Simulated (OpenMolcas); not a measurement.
**Mn⁴⁺: multiconfigurational calculation**

Mn⁴⁺, among 6 point charges of −2 e at 1.58 Å, tetragonal octahedron (D4h), axial distortion 0.99, whose field is part of the energies. Computed at this level: state-averaged SS-CASPT2, IPEA shift 0.25, imaginary shift 0.1 hartree, closed shells 3s 3p correlated, active space 3 electrons in the shell 3d, basis ANO-RCC-VDZP, DKH2 scalar Hamiltonian, spin-orbit coupling by RASSI with atomic mean-field integrals (OpenMolcas).

Input file:
```
&GATEWAY
Coord
1

Mn 0.0 0.0 0.0
Basis=ANO-RCC-VDZP
Group=XYZ
NoMove
AngMom=0.0 0.0 0.0
AMFI
XField
3 Angstrom 0
1.580000 0.000000 0.000000 -2.000000
0.000000 1.580000 0.000000 -2.000000
0.000000 0.000000 1.564200 -2.000000
&SEWARD
&RASSCF
FileOrb=start.orb
Symmetry=1
Spin=4
nActEl=3 0 0
Inactive=3 6
Ras2=5 0
CIRoot=10 10 1
SDav=10
CIMx=300
Iter=120 100
PrWF=0.3
OrbListing=Nothing
MaxOrb=0
>>> COPY $Project.JobIph JOB001
&RASSCF
FileOrb=start.orb
Symmetry=1
Spin=2
nActEl=3 0 0
Inactive=3 6
Ras2=5 0
CIRoot=40 40 1
SDav=40
CIMx=300
Iter=120 100
PrWF=0.3
OrbListing=Nothing
MaxOrb=0
>>> COPY $Project.JobIph JOB002
&RASSI
NrOfJobIphs=2 10 40
1 2 3 4 5 6 7 8 9 10
1 2 3 4 5 6 7 8 9 10 11 12 13 14 15 16 17 18 19 20 21 22 23 24 25 26 27
28 29 30 31 32 33 34 35 36 37 38 39 40
IphNames
JOB001
JOB002
EJob
SpinOrbit
DIPRint=1.0
SOCoupling=1000.0
Subsets=2
Property=9
'ANGMOM' 1 'ANGMOM' 2 'ANGMOM' 3 'MLTPL  1' 1 'MLTPL  1' 2 'MLTPL  1' 3
'AMFI' 1 'AMFI' 2 'AMFI' 3
SOProperty=3
'ANGMOM' 1 'ANGMOM' 2 'ANGMOM' 3
>>> COPY JOB001 $Project.JobIph
&CASPT2
Multistate=10 1 2 3 4 5 6 7 8 9 10
NoMult
Frozen=2 3
IPEA=0.25
Imaginary=0.1
MaxIter=60
WThr=0.0 0.3 0.05
PrWF=0.5
NoMix
>>> COPY JOB002 $Project.JobIph
&CASPT2
Multistate=40 1 2 3 4 5 6 7 8 9 10 11 12 13 14 15 16 17 18 19 20 21 22
23 24 25 26 27 28 29 30 31 32 33 34 35 36 37 38 39 40
NoMult
Frozen=2 3
IPEA=0.25
Imaginary=0.1
MaxIter=60
WThr=0.0 0.3 0.05
PrWF=0.5
NoMix
```

The file start.orb holds starting orbitals from an earlier step. A driver script formed the levels outside the program, from RASSI's spin-orbit matrix and the CASPT2 energies (for multi-state variants, the effective Hamiltonian), averaged over the components of each term or state. The log and the time are those of the CASPT2 step.

Command:
```bash
OMP_NUM_THREADS=1 MOLCAS_MEM=1689 MOLCAS_PROJECT=a pymolcas a.inp > a.log  # once for each step of the input, in one work folder
```

Log (extracts):
```
--- CASPT2 ---
Orbital specifications:
      -----------------------

      Symmetry species                           1   2
                                                ag  au
      Frozen orbitals                            2   3
      Inactive orbitals                          1   3
      Active orbitals                            5   0
      Secondary orbitals                         7  13
      Deleted orbitals                           0   0
      Number of basis functions                 15  19
Type of calculation                        SS-CASPT2
      Fock operator                              state-specific
      IPEA shift                                 0.25
      Real shift                                 0.00
      Imaginary shift                            0.10
      The input orbitals will be transformed to quasi-canonical
Reference energy:       -1169.7335269848
      E2 (Non-variational):      -0.2313822772
      Shift correction:          -0.0000582101
      E2 (Variational):          -0.2314404873
      Total energy:           -1169.9649674721
      Residual norm:              0.0000001714
      Reference weight:           0.96661
      Contributions to the CASPT2 correlation energy
      Active & Virtual Only:         -0.0129807576
      One Inactive Excited:          -0.1009781443
      Two Inactive Excited:          -0.1174233754
Reference energy:       -1169.6976629084
      E2 (Non-variational):      -0.2294735692
      Shift correction:          -0.0000548831
      E2 (Variational):          -0.2295284524
      Total energy:           -1169.9271913608
      Residual norm:              0.0000002210
      Reference weight:           0.96726
      Contributions to the CASPT2 correlation energy
      Active & Virtual Only:         -0.0119824463
      One Inactive Excited:          -0.1003563995
      Two Inactive Excited:          -0.1171347234
::    CASPT2 Root  1     Total energy:  -1169.96496747
::    CASPT2 Root  2     Total energy:  -1169.92719136
::    CASPT2 Root  3     Total energy:  -1169.92762102
::    CASPT2 Root  4     Total energy:  -1169.92762101
::    CASPT2 Root  5     Total energy:  -1169.90391108
::    CASPT2 Root  6     Total energy:  -1169.90391108
::    CASPT2 Root  7     Total energy:  -1169.90297660
::    CASPT2 Root  8     Total energy:  -1169.84158277
::    CASPT2 Root  9     Total energy:  -1169.84158277
::    CASPT2 Root 10     Total energy:  -1169.84047613
--- CASPT2 ---
Orbital specifications:
      -----------------------

      Symmetry species                           1   2
                                                ag  au
      Frozen orbitals                            2   3
      Inactive orbitals                          1   3
      Active orbitals                            5   0
      Secondary orbitals                         7  13
      Deleted orbitals                           0   0
      Number of basis functions                 15  19
Type of calculation                        SS-CASPT2
      Fock operator                              state-specific
      IPEA shift                                 0.25
      Real shift                                 0.00
      Imaginary shift                            0.10
      The input orbitals will be transformed to quasi-canonical
Reference energy:       -1169.6290702147
      E2 (Non-variational):      -0.2413572130
      Shift correction:          -0.0000698406
      E2 (Variational):          -0.2414270536
      Total energy:           -1169.8704972683
      Residual norm:              0.0000001124
      Reference weight:           0.96386
      Contributions to the CASPT2 correlation energy
      Active & Virtual Only:         -0.0158256219
      One Inactive Excited:          -0.1055298494
      Two Inactive Excited:          -0.1200017417
Reference energy:       -1169.6287754075
      E2 (Non-variational):      -0.2417859701
      Shift correction:          -0.0000702263
      E2 (Variational):          -0.2418561965
      Total energy:           -1169.8706316039
      Residual norm:              0.0000002534
      Reference weight:           0.96370
      Contributions to the CASPT2 correlation energy
      Active & Virtual Only:         -0.0158918156
      One Inactive Excited:          -0.1059208388
      Two Inactive Excited:          -0.1199733157
::    CASPT2 Root  1     Total energy:  -1169.87049727
::    CASPT2 Root  2     Total energy:  -1169.87063160
::    CASPT2 Root  3     Total energy:  -1169.86508828
::    CASPT2 Root  4     Total energy:  -1169.86477206
::    CASPT2 Root  5     Total energy:  -1169.86477206
::    CASPT2 Root  6     Total energy:  -1169.84881213
::    CASPT2 Root  7     Total energy:  -1169.84485892
::    CASPT2 Root  8     Total energy:  -1169.84485892
::    CASPT2 Root  9     Total energy:  -1169.84471181
::    CASPT2 Root 10     Total energy:  -1169.82624029
::    CASPT2 Root 11     Total energy:  -1169.82624028
::    CASPT2 Root 12     Total energy:  -1169.82571106
::    CASPT2 Root 13     Total energy:  -1169.82236730
::    CASPT2 Root 14     Total energy:  -1169.82219514
::    CASPT2 Root 15     Total energy:  -1169.82219514
::    CASPT2 Root 16     Total energy:  -1169.81613540
::    CASPT2 Root 17     Total energy:  -1169.81505218
::    CASPT2 Root 18     Total energy:  -1169.80004940
::    CASPT2 Root 19     Total energy:  -1169.80004940
::    CASPT2 Root 20     Total energy:  -1169.79770026
::    CASPT2 Root 21     Total energy:  -1169.78021381
::    CASPT2 Root 22     Total energy:  -1169.77962560
::    CASPT2 Root 23     Total energy:  -1169.77962559
::    CASPT2 Root 24     Total energy:  -1169.78324527
::    CASPT2 Root 25     Total energy:  -1169.78324527
::    CASPT2 Root 26     Total energy:  -1169.77692297
::    CASPT2 Root 27     Total energy:  -1169.75019605
::    CASPT2 Root 28     Total energy:  -1169.74872414
::    CASPT2 Root 29     Total energy:  -1169.73986184
::    CASPT2 Root 30     Total energy:  -1169.73603512
```

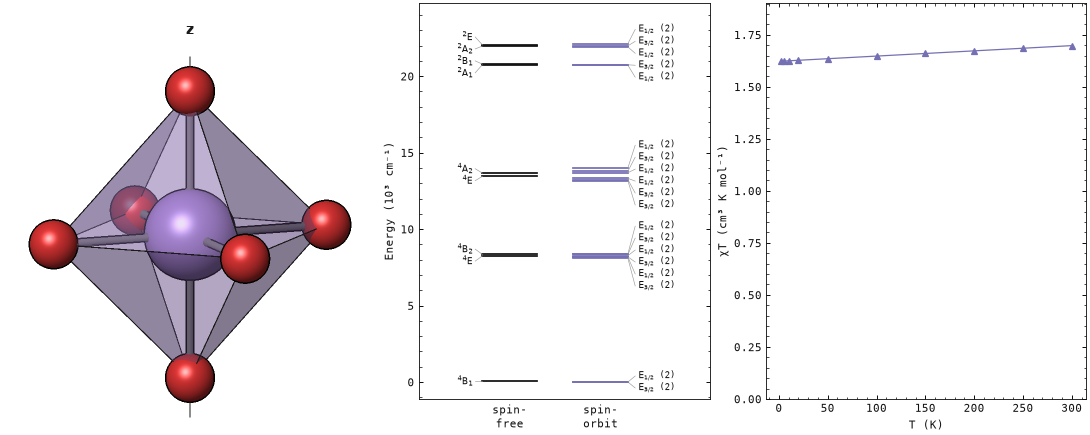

Figure 1. Mn⁴⁺ (3d³) among 6 point charges of −2 e at 1.58 Å, arranged as: tetragonal octahedron (D4h), axial distortion 0.99, with its levels and susceptibility. Labels give the representation in O, Td, D4 or D3 as the site allows (double group for half-integer spin) where it could be assigned and, in brackets, the degeneracy; spin-free states, where drawn, share the zero of the spin-orbit levels. Powder susceptibility by Van Vleck's formula. The ground level is E₃/₂, a Kramers doublet, 100 % from states of spin multiplicity 4. Its principal g values are 1.86, 3.72 and 3.72, easy-plane. The next level lies at 0.21 cm⁻¹ (E₁/₂). The lowest spin-free state is ⁴B₁, from the free-ion F term; of the same spin there follow at 8,200 cm⁻¹ (⁴E), 8,290 cm⁻¹ (⁴B₂) and 13,400 cm⁻¹ (⁴E) above it. χT is 1.62 cm³ K mol⁻¹ at 2 K and 1.70 at 300 K, an effective moment of 3.69 μB.

Results in brief:

- outcome: converged
- energy of the lowest spin-free term: −1169.96497 hartree
- energy of the lowest spin-orbit level: −1169.96521 hartree
- CASPT2 correlation energy: −0.2314 hartree
- largest spread among components of a term: 0.0 cm⁻¹
- lowest reference weight: 0.958
- hardware: 1 thread of Arm Neoverse V2, 24 GiB of memory available, shared host
- wall time: 2.8 s

Remarks:

Caveats: point charges lack covalency, field too small at true ligand charges.
